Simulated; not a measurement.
# EuZnGe: parallel and opposed starts, part 2 of 2

Does EuZnGe prefer parallel or opposed moments?

Plane-wave spin-polarised DFT; first run at PBE with U = 4.8 eV on Eu f; each input names its own settings.

So far, largest site moment (μB): step 2 (run 1 (ferro ++)) 6.95; step 3 (start 2: antiferro +−) 6.93.

In doubt: couplings from runs with rigid moments are approximate, which bears on exchange couplings and what follows from them.

**4. Order 3, typed as antiferro q=(0,1/2,1/2) +−+− (continued)**

Level of this step: PBE with U = 4.8 eV on Eu f; plane-wave spin-polarised DFT, collinear, default PAW files, self-consistent single point.

Site moment by atom:

```
atom  site moment (μB)
 Eu1              6.92
 Eu2             -6.92
 Eu3              6.93
 Eu4             -6.93
 Zn5              0.00
 Zn6              0.00
 Zn7              0.00
 Zn8              0.00
 Ge9              0.00
Ge10              0.00
Ge11              0.00
Ge12              0.00
```

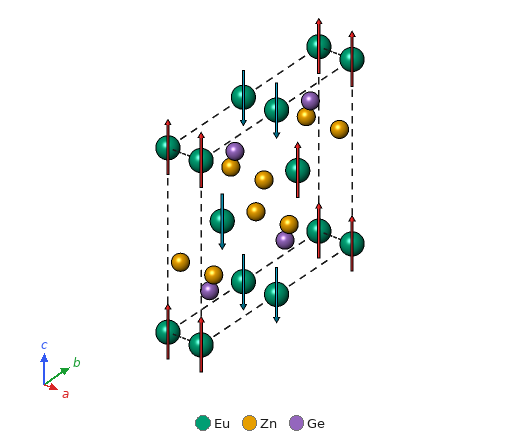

Site moment as arrows, the longest 6.93 μB. Up and down stand for the sign. Arrows give size and sign along the axis of quantisation, drawn up and down the page. The two directions have two colours. Some periodic images of atoms are drawn too.

The run ends antiferromagnetic, with moments up to 6.93 μB, 2.23 meV an atom above the first run in free energy.

**5. Start 4: antiferro q=(0,1/2,0) +−+−**

A self-consistent run from these starting moments shows which magnetic state they lead to.

The cell is doubled to 12 atoms to hold this order.

This run holds the same structure in another cell (c 8.673 → 7.506 Å, α 59.9 → 90.0°).

The input, input.yaml:

```yaml
crystal:
  lattice:
    - [4.312046, 0.0, 0.0]
    - [0.0, 8.687418, 0.0]
    - [0.0, 0.0, 7.506307]
  atoms:
    - { symbol: Eu, position: [0.0, 0.0, 0.0], spin: 7.0 }
    - { symbol: Eu, position: [0.0, 0.5, 0.0], spin: -7.0 }
    - { symbol: Eu, position: [0.5, 0.0, 0.5], spin: 7.0 }
    - { symbol: Eu, position: [0.5, 0.5, 0.5], spin: -7.0 }
    - { symbol: Zn, position: [0.0, 0.25, 0.333502] }
    - { symbol: Zn, position: [0.0, 0.75, 0.333502] }
    - { symbol: Zn, position: [0.0, 0.25, 0.666498] }
    - { symbol: Zn, position: [0.0, 0.75, 0.666498] }
    - { symbol: Ge, position: [0.5, 0.25, 0.168163] }
    - { symbol: Ge, position: [0.5, 0.75, 0.168163] }
    - { symbol: Ge, position: [0.5, 0.25, 0.831837] }
    - { symbol: Ge, position: [0.5, 0.75, 0.831837] }
magnetization:
  spin_polarized: true
kpoints:
  mp_grid: { grid: [10, 5, 6] }
hamiltonian:
  xc: pbe
  hubbard:
    sites: [{ species: Eu, l: f, u_eff: 4.8 }]
    projectors: ortho-atomic
scf:
  occupations: { method: fermi_dirac, width: 0.1 }
  lower_state_search: "off"
checkpoint:
  write: ground.run
  compress: false
  write_wavefunctions: false
  write_every: 100000
```

Started as:

```bash
$ dft run input.yaml --threads 4 --pin off --max-ram 8192MiB --backend cpu --events-out ev --progress --plain --runs-dir out
```

Numbers of over 12 decimals in the logs are rounded to 6 here.

The log of the run:

```text
[...]
Crystal: 12 atoms, lattice volume = 281.190 Å³
Basis set: ecut = 420 eV, 5483 PW (Γ)
Bands: 120, of which v1, the nominal top of the filled ones, is band 86 counted from 1 (85 counted from 0)
Symmetry: 8 space group operations
[...]
k-points: 72 of 300
[...]
Starting moments: Σ|m| = 28 μB on 4 of 12 sites
[...]
Free energy (F): -65527.020577 eV
[...]
Internal energy: -65526.854339 eV  (E = F + TS)
E sigma→0 (E₀):  -65526.937458 eV
Entropy (-TS):   -0.166238 eV (-13.853 meV/atom)
Fermi energy:    10.360159 eV
[...]
Occupation matrices written to <dir>
[key lines of the parts left out:]
SCF converged after 18 iterations
Magnetization: 0.0000 μB (86.0000 up, 86.0000 down)
```

It took 67 s on 4 threads of Arm Neoverse V2, shared host; peak memory 3.8 GiB; 4.4 min of CPU time.

The run ends antiferromagnetic, with moments up to 6.93 μB, 2.85 meV an atom above the first run in free energy.

**6. Energies of the orders**

Lowest of the starts tried; no proof of the ground state. Ranking, by row:

```
                 typed order        final state  order kept  energy over the lowest (meV an atom)  energy (meV a magnetic atom)  largest moment (μB)  net moment (μB a cell)  atoms
                    ferro ++      ferromagnetic         yes                                     0                             0                6.948                   14.34      6
antiferro q=(0,1/2,1/2) +-+-  antiferromagnetic         yes                                 2.227                          6.68                 6.93                       0     12
                antiferro +-  antiferromagnetic         yes                                 2.631                         7.895                 6.93                  -0.086      6
  antiferro q=(0,1/2,0) +-+-  antiferromagnetic         yes                                 2.845                         8.536                6.925                       0     12
```

**7. Against a Heisenberg model**

Couplings from a run on the lowest state (rigid moments), the nearest shells, then any above a tenth of the largest J:

```
 pair  distance (Å)  mean J (meV)  range within the shell (meV)
Eu–Eu          4.31         0.662                           1.1
Eu–Eu          4.33         0.477                             0
Eu–Eu          4.34         0.674                          0.47
Eu–Eu          6.12       -4.9e-4                          0.89
Eu–Eu          6.13         0.112                             0
Eu–Eu          7.48       -0.0799                             0
Eu–Eu          7.51       -0.0468                         0.014
Eu–Eu          8.62        4.3e-4                          0.11
Eu–Eu          8.66       -0.0759                          0.18
```

With E = −Σ J e·e over ordered pairs, summed pair by pair out to 11.43 Å, the orders cost (meV a magnetic atom):

```
                 typed order  self-consistent  from the couplings
                    ferro ++              0.0                 0.0
antiferro q=(0,1/2,1/2) +-+-              6.7                 5.3
                antiferro +-              7.9                 6.3
  antiferro q=(0,1/2,0) +-+-              8.5                 6.1
```

**8. What came out**

```yaml
lowest_state_found: ferromagnetic (typed ferro ++)
largest_site_moment_in_that_state: 6.95 μB
net_moment_a_cell_in_that_state: 14.3 μB
next_state: antiferromagnetic, 6.68 meV a magnetic atom higher
```

What this shows: Of the runs that finished, the ferromagnetic state from the start «ferro ++» lies lowest, with moments up to 6.95 μB, 6.7 meV a magnetic atom below the next, an antiferromagnetic state. The moments on Eu change by no more than 1 % between the orders, so they keep their size. The couplings rank the orders otherwise than the self-consistent runs; why was not tested.

**Limits.** The k meshes of the cells are not all equivalent, which blurs small differences. Only free energies at a smearing of 0.1 eV are compared; with states at the Fermi level the differences shift at zero width. Only 4 distinct collinear end states were compared; further patterns, canted and longer-period orders are not in the ranking. The cell is a computed entry of a database, at its computed volume; whether it is the phase that this substance takes at low temperature was not checked, so the results belong to this structure alone. The program's own search for lower states was off in the run that this rests on. The 4f shell is half filled, so it carries no orbital moment to first order.

[Logs and program files are shortened in this print: banners, set-up blocks, solver, clock and traceback lines can be left out without a mark of their own.]

[Logs are printed without paths, hosts, clocks, repeated set-up lines and the standing remarks that a program may print on its own settings, such as how far it seeks lower states.]

[Hosts, paths, dates, database ids (printed as entryN), source tags and the programs' standing remarks are cut or masked in the printed files.]

[Where a cell is said to come from a database of computed structures, the database is the Materials Project.]
